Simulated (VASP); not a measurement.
## CuBiSeO: the relaxed cell at several levels

Aim: relax CuBiSeO at several levels and hold each cell against experiment. The levels: LDA, r2SCAN, r2SCAN + rVV10, r2SCAN + D4, optB86b-vdW and rev-vdW-DF2. The start is a computed cell from the Materials Project.

Program: VASP 6.6.1. Level of theory: LDA; plane waves and PAW (Cu, Bi_d, Se, O), in the first sound run; inputs show where later runs differ. Results are calculated unless marked as measured.

Experimental background.

For BiCuSeO, tetragonal layered, LaFeAsO-type (undoped polycrystalline powder from solid state reaction, 298 K), “Investigation of Cu-site disorder in undoped and doped BiCuSeO” (2023, arxiv:2304.00110) gives, by powder XRD, Rietveld refinement: lattice constant a (a of tetragonal cell, undoped) 3.928 ± 0.004 Å; lattice constant c (c of tetragonal cell, undoped) 8.931 ± 0.009 Å.

Most raw output is cut from this account.

## (1) The starting structure

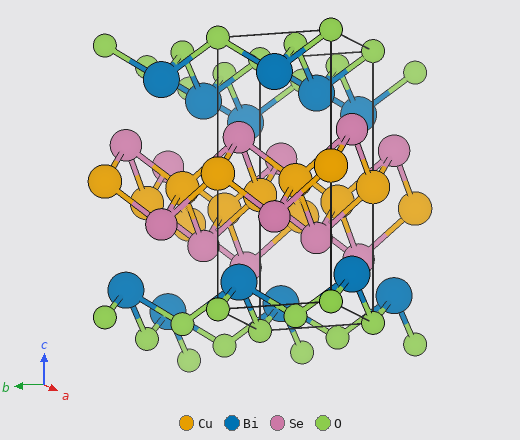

Start, viewed from a free direction; copper orange, bismuth blue, selenium pink, oxygen green. 2×2×1 cells are drawn. Some periodic images of atoms are drawn too.

## (2) Relaxation with LDA

Properties are meant for the cell that this level of theory prefers, so cell and atoms are relaxed first (ISIF = 3) until forces and stress are small; EDIFFG sets the threshold. LDA, the lowest rung, knows the local density alone.

File INCAR:

```
SYSTEM = CuBiSeO
PREC = Accurate
ENCUT = 560
EDIFF = 1E-06
NELM = 100
ISMEAR = -1
SIGMA = 0.05
LREAL = .FALSE.
ALGO = Normal
GGA = CA
NBANDS = 47
LASPH = .TRUE.
LORBIT = 11
LWAVE = .FALSE.
LCHARG = .FALSE.
KPAR = 4
NCORE = 2
IBRION = 2
NSW = 60
ISIF = 3
EDIFFG = -0.01
```

File POSCAR:

```
CuBiSeO
1.0
    3.9497130000      0.0000000000      0.0000000000
    0.0000000000      3.9497130000      0.0000000000
    0.0000000000      0.0000000000      9.0675050000
Cu Bi Se O
2 2 2 2
Direct
    0.0000000000      0.0000000000      0.5000000000
    0.5000000000      0.5000000000      0.5000000000
    0.0000000000      0.5000000000      0.8601790000
    0.5000000000      0.0000000000      0.1398210000
    0.5000000000      0.0000000000      0.6728240000
    0.0000000000      0.5000000000      0.3271760000
    0.5000000000      0.5000000000      0.0000000000
    0.0000000000      0.0000000000      0.0000000000
```

File KPOINTS:

```
Automatic mesh
0
Gamma
5 5 2
0 0 0
```

The projector-augmented-wave data sets are Cu, Bi_d, Se and O (PBE family, release 64).

The run is started by

```sh
> mpirun -np 8 vasp_std
```

Run time: 2.2 min. Hardware: 8 MPI ranks of Intel Xeon Platinum 8259CL at 2.50GHz (Skylake/Cascade Lake), shared host; peak memory 1.6 GiB; 17 min of CPU time.

This run has no spin polarisation, although Cu can carry a moment. The gap is read on the k-mesh alone, so it is an upper bound where the band edges lie off the mesh. The PAW data sets were made with PBE, though LDA sets exist; this is a small mismatch. The run keeps the 16 symmetry operations of its start, so it cannot find a distortion of lower symmetry.

Step by step:

| step | energy less that of the first step (eV) | largest force (eV/Å) | pressure (GPa) | volume (Å³) |
| --- | --- | --- | --- | --- |
| 1 | 0.0000 | 0.3558 | -6.62 | 141.46 |
| 2 | -0.0453 | 1.3447 | 6.60 | 127.01 |
| 3 | -0.1838 | 0.4965 | -0.31 | 133.41 |
| 4 | -0.1838 | 0.5163 | -0.16 | 133.25 |
| 5 | -0.2003 | 0.2114 | 0.02 | 132.32 |
| 6 | -0.2033 | 0.0576 | 0.08 | 131.71 |
| 7 | -0.2033 | 0.0576 | 0.14 | 131.74 |
| 8 | -0.2041 | 0.0273 | -0.15 | 132.00 |
| 9 | -0.2041 | 0.0448 | -0.36 | 132.13 |
| 10 | -0.2045 | 0.0309 | -0.29 | 132.04 |
| 11 | -0.2049 | 0.0244 | -0.19 | 131.88 |
| 12 | -0.2050 | 0.0115 | -0.09 | 131.74 |
| 13 | -0.2050 | 0.0199 | 0.04 | 131.63 |
| 14 | -0.2050 | 0.0157 | 0.02 | 131.67 |
| 15 | -0.2050 | 0.0127 | -0.01 | 131.70 |
| 16 | -0.2050 | 0.0143 | -0.02 | 131.69 |
| 17 | -0.2050 | 0.0154 | -0.01 | 131.68 |
| 18 | -0.2050 | 0.0159 | 0.11 | 131.67 |
| 19 | -0.2050 | 0.0082 | -0.08 | 131.77 |
| 20 | -0.2050 | 0.0070 | -0.07 | 131.73 |

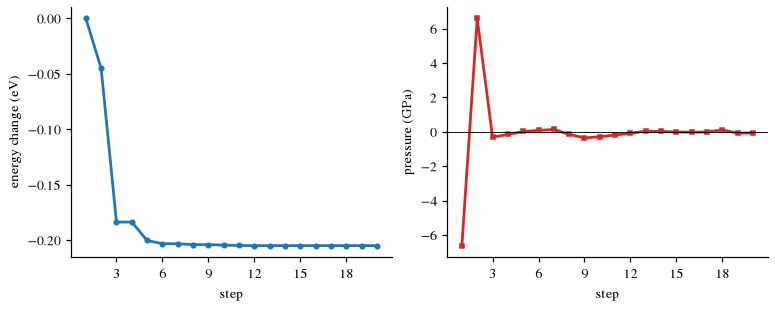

Energy and pressure along the relaxation.

| conventional cell, symmetrised | before | after | change |
| --- | --- | --- | --- |
| a (Å) | 3.950 | 3.867 | -2.1 % |
| b (Å) | 3.950 | 3.867 | -2.1 % |
| c (Å) | 9.068 | 8.809 | -2.8 % |
| volume (Å³/atom) | 17.68 | 16.47 | -6.9 % |

The atoms that moved most (Å, as changes of fractional coordinates times the final cell):

| atom | dx | dy | dz | length |
| --- | --- | --- | --- | --- |
| Bi3 | 0.000 | 0.000 | -0.028 | 0.028 |
| Bi4 | 0.000 | 0.000 | 0.028 | 0.028 |

The relaxed structure:

```cif
data_structure
_symmetry_space_group_name_H-M 'P 1'
_symmetry_Int_Tables_number 1
_cell_length_a 3.8670
_cell_length_b 3.8670
_cell_length_c 8.8092
_cell_angle_alpha 90.000
_cell_angle_beta 90.000
_cell_angle_gamma 90.000
_cell_volume 131.73
loop_
_atom_site_label
_atom_site_type_symbol
_atom_site_fract_x
_atom_site_fract_y
_atom_site_fract_z
_atom_site_occupancy
Cu1 Cu 0.00000 0.00000 0.50000 1
Cu2 Cu 0.50000 0.50000 0.50000 1
Bi3 Bi 0.00000 0.50000 0.85704 1
Bi4 Bi 0.50000 0.00000 0.14296 1
Se5 Se 0.50000 0.00000 0.67304 1
Se6 Se 0.00000 0.50000 0.32696 1
O7 O 0.50000 0.50000 0.00000 1
O8 O 0.00000 0.00000 0.00000 1
```

A gap read on the k-mesh alone can miss the band edges.

Numbers from this step:

| Quantity | Value |
| --- | --- |
| electrons | 76 |
| bands | 47 |
| irreducible k-points | 12 |
| symmetry operations | 16 |
| free energy (TOTEN) | -44.01 eV |
| energy at zero smearing | -44.01 eV |
| Fermi energy | 7.548 eV |
| pressure | -0.06634 GPa |
| metallic | no |
| valence top at k | 0.2, 0.2, 0 |
| conduction bottom at k | 0, 0, 0.5 |
| least direct gap at k | 0, 0, 0.5 |
| SCF cycles over all ionic steps | 140 |
| gap on the k-mesh | 0.3499 eV |
| least direct gap on the k-mesh | 0.4083 eV |

It ends with a largest force of 0.007 eV/Å and a pressure of -0.07 GPa. The conventional cell has a = 3.867 and c = 8.809 Å.

## (3) Relaxation with r2SCAN

This step: r2SCAN; plane waves and PAW (Cu, Bi_d, Se, O) (VASP 6.6.1).

r2SCAN adds the kinetic-energy density, costs more than a GGA and is run with LASPH.

INCAR, as its differences from that of step 2:

```diff
@@ -9,5 +9,5 @@
 ALGO = Normal
-GGA = CA
+METAGGA = R2SCAN
+LASPH = .TRUE.
 NBANDS = 47
-LASPH = .TRUE.
 LORBIT = 11
```

POSCAR is that of step 2.

KPOINTS is that of step 2.

The run is started by

```sh
> mpirun -np 8 vasp_std
```

Run time: 3.4 min. Hardware: 8 MPI ranks; peak memory 1.8 GiB.

The PAW data sets were made with PBE, which is usual practice but a small mismatch for other functionals.

The steps of the relaxation:

| step | energy less that of the first step (eV) | largest force (eV/Å) | pressure (GPa) | volume (Å³) |
| --- | --- | --- | --- | --- |
| 1 | 0.0000 | 0.2489 | -2.07 | 141.46 |
| 2 | -0.0036 | 0.3689 | 1.85 | 136.82 |
| 3 | -0.0183 | 0.0685 | -0.08 | 138.98 |
| 4 | -0.0183 | 0.0760 | -0.03 | 138.93 |
| 5 | -0.0187 | 0.0283 | 0.00 | 138.76 |
| 6 | -0.0188 | 0.0128 | 0.03 | 138.67 |
| 7 | -0.0188 | 0.0055 | -0.04 | 138.74 |

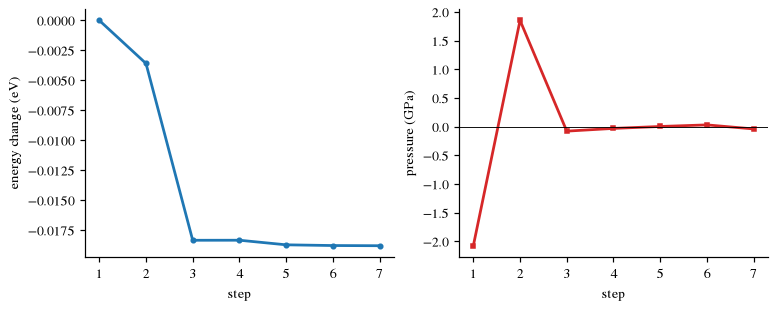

Energy and pressure along the relaxation.

| conventional cell, symmetrised | before | after | change |
| --- | --- | --- | --- |
| a (Å) | 3.950 | 3.923 | -0.7 % |
| b (Å) | 3.950 | 3.923 | -0.7 % |
| c (Å) | 9.068 | 9.017 | -0.6 % |
| volume (Å³/atom) | 17.68 | 17.34 | -1.9 % |

Final coordinates:

```
Cu Bi Se O
1.0
     3.92251    0.00000    0.00000
     0.00000    3.92251    0.00000
     0.00000    0.00000    9.01701
Cu Bi Se O
2 2 2 2
Direct
  0.00000 0.00000 0.50000
  0.50000 0.50000 0.50000
  0.00000 0.50000 0.86034
  0.50000 0.00000 0.13966
  0.50000 0.00000 0.67282
  0.00000 0.50000 0.32718
  0.50000 0.50000 0.00000
  0.00000 0.00000 0.00000
```

This step gave:

| Quantity | Value |
| --- | --- |
| free energy (TOTEN) | -185.0560 eV |
| energy at zero smearing | -185.0558 eV |
| Fermi energy | 7.256 eV |
| pressure | -0.03854 GPa |
| valence top at k | 0.2, 0, 0.5 |
| SCF cycles over all ionic steps | 66 |
| gap on the k-mesh | 0.601 eV |
| least direct gap on the k-mesh | 0.6303 eV |

It ends at 17.34 Å³/atom, -1.9 % from the start, with -0.04 GPa left. The conventional cell has a = 3.923 and c = 9.017 Å.

## (4) Relaxation with r2SCAN + rVV10

This step: r2SCAN with rVV10; plane waves and PAW (Cu, Bi_d, Se, O) (VASP 6.6.1).

LUSE_VDW switches on a nonlocal correlation term for dispersion.

INCAR, as its differences from that of step 3:

```diff
@@ -10,2 +10,6 @@
 METAGGA = R2SCAN
+LUSE_VDW = .TRUE.
+IVDW_NL = 2
+BPARAM = 11.95
+CPARAM = 0.0093
 LASPH = .TRUE.
```

POSCAR is that of step 3.

KPOINTS is that of step 3.

The run is started by

```sh
> mpirun -np 8 vasp_std
```

It took 9.4 min on 8 MPI ranks; peak memory 2.8 GiB.

The steps of the relaxation:

| step | energy less that of the first step (eV) | largest force (eV/Å) | pressure (GPa) | volume (Å³) |
| --- | --- | --- | --- | --- |
| 1 | 0.0000 | 0.2378 | -3.16 | 141.46 |
| 2 | -0.0102 | 0.5942 | 2.78 | 134.44 |
| 3 | -0.0409 | 0.1938 | -0.13 | 137.62 |
| 4 | -0.0439 | 0.0669 | -0.09 | 137.20 |
| 5 | -0.0445 | 0.0310 | -0.02 | 136.87 |
| 6 | -0.0445 | 0.0329 | -0.01 | 136.90 |
| 7 | -0.0448 | 0.0180 | 0.03 | 136.84 |
| 8 | -0.0449 | 0.0039 | 0.02 | 136.78 |

| conventional cell, symmetrised | before | after | change |
| --- | --- | --- | --- |
| a (Å) | 3.950 | 3.909 | -1.0 % |
| b (Å) | 3.950 | 3.909 | -1.0 % |
| c (Å) | 9.068 | 8.952 | -1.3 % |
| volume (Å³/atom) | 17.68 | 17.10 | -3.3 % |

The relaxed structure:

```
Cu Bi Se O
1.0
     3.90894    0.00000    0.00000
     0.00000    3.90894    0.00000
     0.00000    0.00000    8.95172
Cu Bi Se O
2 2 2 2
Direct
  0.00000 0.00000 0.50000
  0.50000 0.50000 0.50000
  0.00000 0.50000 0.85934
  0.50000 0.00000 0.14066
  0.50000 0.00000 0.67378
  0.00000 0.50000 0.32622
  0.50000 0.50000 0.00000
  0.00000 0.00000 0.00000
```

It ends at 17.10 Å³/atom, -3.3 % from the start, with 0.02 GPa left. The conventional cell has a = 3.909 and c = 8.952 Å. Against plain r2SCAN, the dispersion term moves a by -0.3 % and c by -0.7 %.

## (5) Relaxation with r2SCAN + D4

This step: r2SCAN with D4; plane waves and PAW (Cu, Bi_d, Se, O) (VASP 6.6.1).

A dispersion term adds the long-range attraction that semilocal functionals lack. D4 lets the coefficients depend on atomic charges too.

INCAR, as its differences from that of step 4:

```diff
@@ -10,6 +10,7 @@
 METAGGA = R2SCAN
-LUSE_VDW = .TRUE.
-IVDW_NL = 2
-BPARAM = 11.95
-CPARAM = 0.0093
+IVDW = 13
+VDW_S6 = 1
+VDW_S8 = 0.6018749
+VDW_A1 = 0.51559235
+VDW_A2 = 5.77342911
 LASPH = .TRUE.
```

POSCAR is that of step 4.

KPOINTS is that of step 4.

The run is started by

```sh
> mpirun -np 8 vasp_std
```

The job ended after 4 min (8 MPI ranks; peak memory 1.8 GiB).

Relaxation path:

| step | energy less that of the first step (eV) | largest force (eV/Å) | pressure (GPa) | volume (Å³) |
| --- | --- | --- | --- | --- |
| 1 | 0.0000 | 0.2533 | -3.25 | 141.46 |
| 2 | -0.0106 | 0.6121 | 2.88 | 134.24 |
| 3 | -0.0434 | 0.1939 | -0.14 | 137.52 |
| 4 | -0.0462 | 0.0663 | -0.09 | 137.10 |
| 5 | -0.0467 | 0.0287 | -0.03 | 136.82 |
| 6 | -0.0470 | 0.0181 | 0.07 | 136.70 |
| 7 | -0.0470 | 0.0110 | 0.12 | 136.63 |
| 8 | -0.0471 | 0.0078 | -0.06 | 136.78 |

| conventional cell, symmetrised | before | after | change |
| --- | --- | --- | --- |
| a (Å) | 3.950 | 3.909 | -1.0 % |
| b (Å) | 3.950 | 3.909 | -1.0 % |
| c (Å) | 9.068 | 8.950 | -1.3 % |
| volume (Å³/atom) | 17.68 | 17.10 | -3.3 % |

The relaxed structure:

```xyz
8
Lattice="3.9094 0.0000 0.0000 0.0000 3.9094 0.0000 0.0000 0.0000 8.9495" Properties=species:S:1:pos:R:3 pbc="T T T"
Cu    0.0000    0.0000    4.4748
Cu    1.9547    1.9547    4.4748
Bi    0.0000    1.9547    7.6908
Bi    1.9547    0.0000    1.2587
Se    1.9547    0.0000    6.0287
Se    0.0000    1.9547    2.9208
O     1.9547    1.9547    0.0000
O     0.0000    0.0000    0.0000
```

It ends at 17.10 Å³/atom, -3.3 % from the start, with -0.06 GPa left. The conventional cell has a = 3.909 and c = 8.950 Å. Against plain r2SCAN, the dispersion term moves a by -0.3 % and c by -0.7 %.

## (6) Relaxation with optB86b-vdW

This step: optB86b-vdW; plane waves and PAW (Cu, Bi_d, Se, O) (VASP 6.6.1).

optB86b-vdW pairs nonlocal correlation with a less repulsive exchange of B86b form.

INCAR, as its differences from that of step 5:

```diff
@@ -9,8 +9,7 @@
 ALGO = Normal
-METAGGA = R2SCAN
-IVDW = 13
-VDW_S6 = 1
-VDW_S8 = 0.6018749
-VDW_A1 = 0.51559235
-VDW_A2 = 5.77342911
+GGA = MK
+AGGAC = 0
+LUSE_VDW = .TRUE.
+PARAM1 = 0.1234
+PARAM2 = 1
 LASPH = .TRUE.
```

POSCAR is that of step 5.

KPOINTS is that of step 5.

The run is started by

```sh
> mpirun -np 8 vasp_std
```

It took 9.3 min on 8 MPI ranks; peak memory 3.3 GiB; 74 min of CPU time.

It ends at 17.31 Å³/atom, -2.1 % from the start, with 0.05 GPa left. The conventional cell has a = 3.930 and c = 8.964 Å.

## (7) Relaxation with rev-vdW-DF2

This step: rev-vdW-DF2; plane waves and PAW (Cu, Bi_d, Se, O) (VASP 6.6.1).

rev-vdW-DF2 revises the exchange of vdW-DF2 for solids.

INCAR, as its differences from that of step 6:

```diff
@@ -13,3 +13,4 @@
 PARAM1 = 0.1234
-PARAM2 = 1
+PARAM2 = 0.711357
+ZAB_VDW = -1.8867
 LASPH = .TRUE.
```

POSCAR is that of step 6.

KPOINTS is that of step 6.

The run is started by

```sh
> mpirun -np 8 vasp_std
```

Wall time 7.7 min (8 MPI ranks); peak memory 3.3 GiB.

It ends at 17.40 Å³/atom, -1.6 % from the start, with 0.00 GPa left. The conventional cell has a = 3.935 and c = 8.989 Å.

## (8) The cells as a table

This step: relaxed cells at several levels; plane waves and PAW (VASP 6.6.1).

Derived from the runs above.

Lengths are those of the conventional cell; cost is the wall time of each run, as given at its step, times its ranks, without the set-up around it. Results by level, by row:

| level | volume (Å³/atom) | change from the start (%) | a (Å) | c (Å) | cost (core minutes) |
| --- | --- | --- | --- | --- | --- |
| LDA | 16.47 | -6.9 | 3.867 | 8.809 | 17.6 |
| r2SCAN | 17.34 | -1.9 | 3.923 | 9.017 | 26.8 |
| r2SCAN + rVV10 | 17.1 | -3.3 | 3.909 | 8.952 | 75.2 |
| r2SCAN + D4 | 17.1 | -3.3 | 3.909 | 8.95 | 32 |
| optB86b-vdW | 17.31 | -2.1 | 3.93 | 8.964 | 74.1 |
| rev-vdW-DF2 | 17.4 | -1.6 | 3.935 | 8.989 | 61.6 |

## (9) Summary of results

| Property | Result |
| --- | --- |
| volume, LDA | 16.47 Å³/atom |
| volume, r2SCAN | 17.34 Å³/atom |
| volume, r2SCAN + rVV10 | 17.10 Å³/atom |
| volume, r2SCAN + D4 | 17.10 Å³/atom |
| volume, optB86b-vdW | 17.31 Å³/atom |
| volume, rev-vdW-DF2 | 17.40 Å³/atom |

For CuBiSeO the levels give volumes between 16.47 Å³/atom (LDA) and 17.40 Å³/atom (rev-vdW-DF2), a spread of 5.7 %, while the cost of the finished runs spans a factor of 4.3. Within 1 % of experiment on every length: r2SCAN, r2SCAN + rVV10, r2SCAN + D4, optB86b-vdW and rev-vdW-DF2. The nearest, optB86b-vdW, took 2.8 times the core time of r2SCAN and lowers the largest miss from 0.96 to 0.37 %. Thermal and zero-point expansion, often some tenths of a per cent in length, bear on this order: with the measured lengths lowered by an assumed 0.4 % the nearest becomes r2SCAN + D4. The costs hold the number of ionic steps as well as the price of the functional. Adding rVV10 to r2SCAN changes the volume by -1.4 % (a by -0.3 % and c by -0.7 %). Adding D4 to r2SCAN changes the volume by -1.4 % (a by -0.3 % and c by -0.7 %). Within 0.02 Å all end in space group P4/nmm; the runs can't lower the symmetry of the start. Magnetism was not tested. Spin-orbit coupling is left out. Each is a single relaxation on the plane waves of the start cell, so larger changes of volume carry a basis-set error that was not tested here.

Calculation against experiment:

```
              quantity  measured             LDA          r2SCAN  r2SCAN + rVV10     r2SCAN + D4     optB86b-vdW     rev-vdW-DF2
lattice constant a (Å)     3.928  3.867 (-1.6 %)  3.923 (-0.1 %)  3.909 (-0.5 %)  3.909 (-0.5 %)  3.930 (+0.1 %)  3.935 (+0.2 %)
lattice constant c (Å)     8.931  8.809 (-1.4 %)  9.017 (+1.0 %)  8.952 (+0.2 %)  8.950 (+0.2 %)  8.964 (+0.4 %)  8.989 (+0.6 %)
```

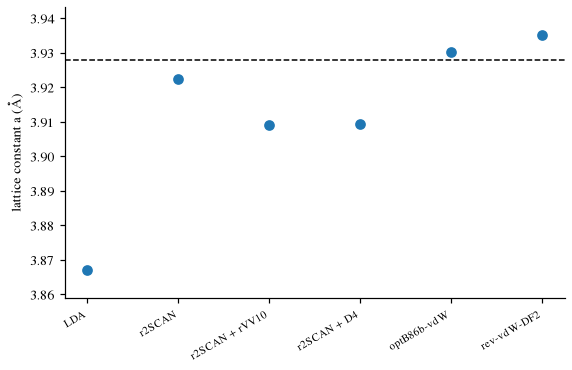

The lattice constant a by level; the dashed line is the measured value.

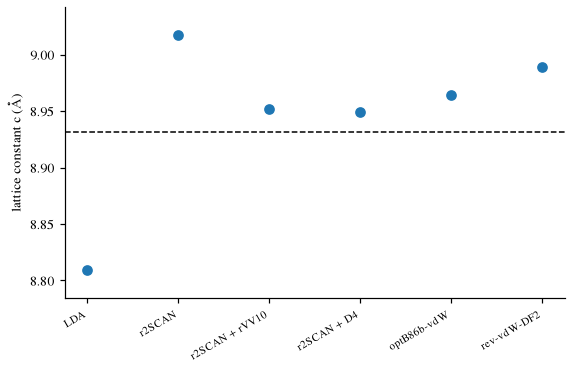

The lattice constant c by level; the dashed line is the measured value.

Measured values from arxiv:2304.00110 (2023).

Verdict: For the lattice constant a, of the levels listed nearest comes optB86b-vdW (+0.1 %, good agreement) and farthest LDA (-1.6 %, a clear miss). For the lattice constant c, of the levels listed nearest comes r2SCAN + D4 (+0.2 %, good agreement) and farthest LDA (-1.4 %, fair agreement). The grades are ours: good and fair within 0.7 and 1.5 % for the lattice constant a and 0.8 and 2 % for the lattice constant c. Zero-point motion and thermal expansion (measured at up to 298 K) are not in the computed lattice constants.

[Lines on the potential files, build, host, timing and source positions are cut from VASP's logs without a mark.]

[Logs are printed without paths, hosts, clocks, repeated set-up lines and the standing remarks that a program may print on its own settings, such as how far it seeks lower states.]

[Hosts, paths, dates, database ids (printed as entryN), source tags and the programs' standing remarks are cut or masked in the printed files.]

[A measured line is paired with the nearest computed mode of its activity, which favours agreement.]

[In band tables of VASP the shares of atoms and orbitals are scaled to a sum of 1 inside the atoms' spheres.]
